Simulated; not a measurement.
## Ir₂P: single-point calculation

The run: single-point calculation of Ir₂P (Fm-3m, 3 atoms in the cell). Method and program: DFT PBEsol, scalar-relativistic, plane waves, PAW, no spin polarisation.

The structure derives from an entry of the Crystallography Open Database. It belongs to a series of runs on one base structure; here: volume 14.116 Å³/atom.

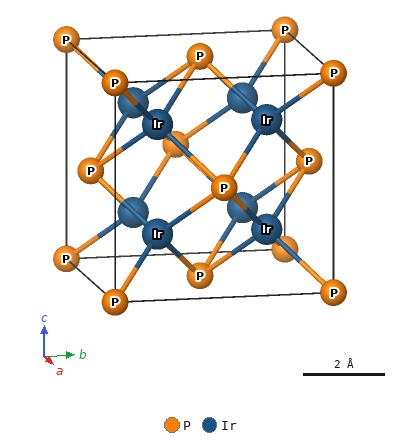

Figure 1. The structure as given in the input (ball-and-stick view of the cell 4 times as large as that of the calculation, set on its symmetry axes, seen slightly off an axis). An atom can appear more than once, as a periodic image.

## The input
```yaml
crystal:
  lattice:
    - [0.0, 2.7665022339, 2.7665022339]
    - [2.7665022339, 0.0, 2.7665022339]
    - [2.7665022339, 2.7665022339, 0.0]
  atoms:
    - { symbol: P, position: [0.0, 0.0, 0.0] }
    - { symbol: Ir, position: [0.25, 0.25, 0.25] }
    - { symbol: Ir, position: [0.75, 0.75, 0.75] }
basis:
  ecutwfc: 420
  ecutrho_ratio: 4
kpoints:
  mp_grid: { grid: [10, 10, 10] }
hamiltonian:
  xc: pbesol
scf:
  occupations: { method: gaussian, width: 0.05 }
output:
  forces: true
  stress: true
  eigenvalues: true
```

Run on 4 threads of AMD EPYC (Zen 3), 32 GiB of memory available, shared host.

Launched with:
```bash
dft run input.yaml --threads 4 --pin off --max-ram 7168MiB --backend cpu --events-out ev --progress --plain --runs-dir out
```

## What the program printed
```
Engine: dft, x86_64-unknown-linux-gnu
Pseudopotentials: kind: paw
Pseudopotential: P, paw, valence charge 5, recommended cutoff 420 eV (normal), P.paw
Pseudopotential: Ir, paw, valence charge 17, recommended cutoff 420 eV (normal), Ir.paw
Functional definition: PBEsol
  exchange = pbesol_x
  correlation = pbesol_c
Crystal: 3 atoms, lattice volume = 42.347 Å³
Basis set: ecut = 420 eV, 869 PW (Γ), exchange–correlation on 54×54×54 points (8 copies of the dense FFT grid, shifted against one another)
Bands: 24, of which v1, the nominal top of the filled ones, is band 20 counted from 1 (19 counted from 0)
Symmetry: 48 space group operations
Space group: Fm-3m (ITA 225), of the structure as read, at distance tolerance 3.5e-5 Å
k-points: 47 of 1000
Non-local potential: P, projectors of the file, l = 0: 2, l = 1: 2, l = 2: 2
Non-local potential: Ir, projectors of the file, l = 0: 3, l = 1: 2, l = 2: 2, l = 3: 1
PAW form: soft (Blöchl's): semilocal exchange-correlation on the pseudo side does not see the compensation charge
PAW frozen core: P, regenerated for the run's functional, and the local potential with it (the file was generated under x = pbe(κ = 0.804, μ = 0.2195149727645171), c = pbe(β = 0.06672455060314922))
PAW frozen core: Ir, regenerated for the run's functional, and the local potential with it (the file was generated under x = pbe(κ = 0.804, μ = 0.2195149727645171), c = pbe(β = 0.06672455060314922))
PAW one-centre angular grid: P, 110 points (default); XC on 64 Gauss nodes
PAW one-centre angular grid: Ir, 590 points (default); XC on 64 Gauss nodes
Initial density: superposition of atomic densities (neutral atoms: chi_scale 0, normalization atom), corrected by the library's trained network
Initial wavefunctions: pseudopotential atomic-orbital guess
Functional: x = pbesol(κ = 0.804, μ = 0.12345679012345678), c = pbesol(β = 0.046)
SCF iter   1: F=—  HF=-24339.423633 eV  |F-HF|=—  |Δ(HF+E_count)|=         —  Δρ=4.40e-3  dr2=4.21e-3  ethr=1.77e-3  ⟨swp⟩=5.8  Hψ=4908  notcnv=0
preconditioner: auto → none  [insulator: Δε(μ)=0.124 eV  Ē_g=8.603 eV  σ=0.050 eV  W_gap=0.92  n_scr=14 (ndim 8)  ℏωp=27.4 eV  f_vac=0.002  D(μ)=0.18/eV (n_scr^D=0)  ε∞_Penn≈11.1]
SCF iter   2: F=—  HF=-24339.423015 eV  |F-HF|=—  |Δ(HF+E_count)|=   6.18e-4  Δρ=2.00e-3  dr2=3.81e-4  ethr=1.08e-5  ⟨swp⟩=2.1  Hψ=2045  notcnv=0
SCF iter   3: F=—  HF=-24339.423083 eV  |F-HF|=—  |Δ(HF+E_count)|=   6.76e-5  Δρ=5.17e-4  dr2=2.38e-5  ethr=9.76e-7  ⟨swp⟩=2.4  Hψ=1651  notcnv=0
SCF iter   4: F=—  HF=-24339.423096 eV  |F-HF|=—  |Δ(HF+E_count)|=   1.32e-5  Δρ=5.95e-5  dr2=9.12e-7  ethr=6.11e-8  ⟨swp⟩=2.6  Hψ=1962  notcnv=0
iter 5 did not close the SCF: its close was put off for the readings that it lacked (scf_convergence_deferred on its scf_iter line)
SCF iter   5: F=-24339.423096 eV  HF=-24339.423096 eV  |F-HF|=1.32e-8  |Δ(HF+E_count)|=   7.43e-8  Δρ=1.25e-5  dr2=1.64e-8  ethr=2.34e-9  ⟨swp⟩=2.7  Hψ=1881  notcnv=0
SCF iter   6: F=-24339.423096 eV  HF=-24339.423096 eV  |F-HF|=1.06e-10  |Δ(HF+E_count)|=   1.53e-8  Δρ=7.92e-7  dr2=2.28e-10  ethr=4.20e-11  ⟨swp⟩=3.3  Hψ=4066  notcnv=0
SCF 1 converged in 6 iterations: F = -24339.423096 eV  dr2 = 2.28e-10
  greatest PAW one-centre occupation: 1.000 electrons in one spin orbital (limit 2), on the Ir atom at site 2 (counted from 0), in its partial waves of l = 0
```

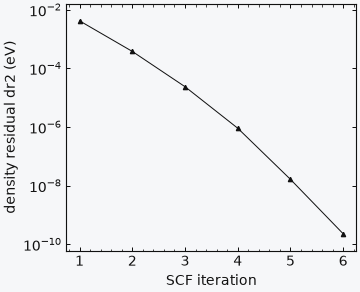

Figure 2. Convergence of the self-consistent field: density residual dr2 against the SCF iteration. The residual falls at every step.

```
SCF converged after 6 iterations
Free energy (F): -24339.423096 eV
Harris-Foulkes:  -24339.423096 eV  (|F-HF|=1.06e-10)
Internal energy: -24339.422885 eV  (E = F + TS)
E sigma→0 (E₀):  -24339.422991 eV
Entropy (-TS):   -0.000211 eV (-0.070 meV/atom)
Fermi energy:    20.615455 eV
--- Per-component energies (eV) ---
  E_band       = -263.355972
  E_kinetic    = 1330.459487
  E_local      = -2869.494016  (includes V_loc(G=0)·N_el)
  E_nonlocal   = 183.901460
  E_hartree    = 1117.825031
  E_xc         = -598.155331
  E_vxc        = -665.587441  (∫ρ·V_xc dr)
  E_paw        = -18732.597500  (= ΣΔE_a)
  E_vpaw       = -478.284937  (= ΣTr[D̂ρ^β])
  E_aug_tail   = 0.000128  (compensation charges beyond the density's cutoff)
  E_ewald      = -4771.938811
  E_core_change = 0.576666  (= ΣΔE_core)
  E_smearing   = -0.000211  (= −TS)
  E_closure    = 0.000000  (closes the sum)
  Σ components = -24339.423096   (vs F -24339.423096, Δ=0.00e0)
--- Forces (eV/Å), atoms counted from 1 ---
  atom   1  P     -0.00000000     0.00000000    -0.00000000
  atom   2  Ir     0.00000000     0.00000000    -0.00000000
  atom   3  Ir     0.00000000     0.00000000     0.00000000
  max |Σ_I F_I| component: 4.63e-17 eV/Å
--- Stress (GPa, compression-positive) ---
       -0.042992      -0.000000       0.000000
       -0.000000      -0.042992      -0.000000
        0.000000       0.000000      -0.042992
  P = ⅓ Tr σ = -0.0430 GPa (-0.430 kbar)
--- Band table (eV; the first three rows and the last of 47) ---
  k-point 0: bands = ["-71.5880", "-71.5358", "-28.6316", "-28.6316", "-28.6316", "-28.3461", "-28.3461", "-28.3461", "6.1035", "12.9907", "12.9907", "12.9907", "14.6288", "14.6288", "20.0669", "20.0669", "20.0669", "20.9959", "22.2440", "22.2440", "25.0496", "25.0496", "25.0496", "25.5665"]
  k-point 1: bands = ["-71.5867", "-71.5371", "-28.6258", "-28.6250", "-28.6250", "-28.3546", "-28.3535", "-28.3535", "6.2326", "12.9359", "13.0763", "13.0763", "14.7416", "14.7416", "19.7916", "19.8924", "19.8924", "21.3230", "21.7204", "21.7204", "24.0332", "24.9409", "24.9409", "25.7522"]
  k-point 2: bands = ["-71.5830", "-71.5408", "-28.6087", "-28.6056", "-28.6056", "-28.3786", "-28.3747", "-28.3747", "6.5909", "12.8272", "13.3191", "13.3191", "15.0769", "15.0769", "19.1233", "19.3935", "19.3935", "20.6904", "20.6904", "21.9387", "22.3350", "24.9320", "24.9320", "26.1782"]
  k-point 46: bands = ["-71.5645", "-71.5591", "-28.7030", "-28.6878", "-28.5507", "-28.4398", "-28.3033", "-28.2931", "8.1578", "12.5430", "13.5017", "15.0136", "16.0805", "16.3136", "16.4617", "17.9794", "18.3022", "18.7113", "19.2628", "19.7421", "22.4236", "22.4377", "27.3168", "28.1171"]
```

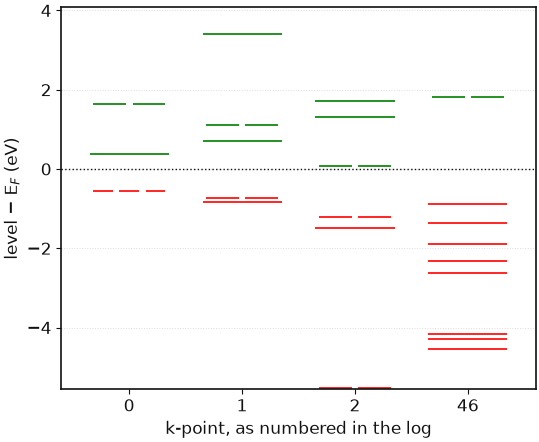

Figure 3. Kohn–Sham levels near the Fermi level (dotted) at the few k-points that the log prints; levels within 0.02 eV of each other stand side by side. The system is metallic on the full mesh.

## Summary

```tsv
quantity	value
outcome	converged
space group (tolerance 0.01 Å)	Fm-3m (225)
electrons treated	39
free energy	−24339.4231 eV
Fermi energy	20.615 eV
gap on the k-point mesh	none (metallic)
pressure	−0.04 GPa
largest force (length of the vector)	under 0.001 eV/Å
wall time	1.2 s (CPU time 3 s)
peak memory	0.4 GiB
```

## Remarks

Spin–orbit coupling is left out, which matters for Ir.
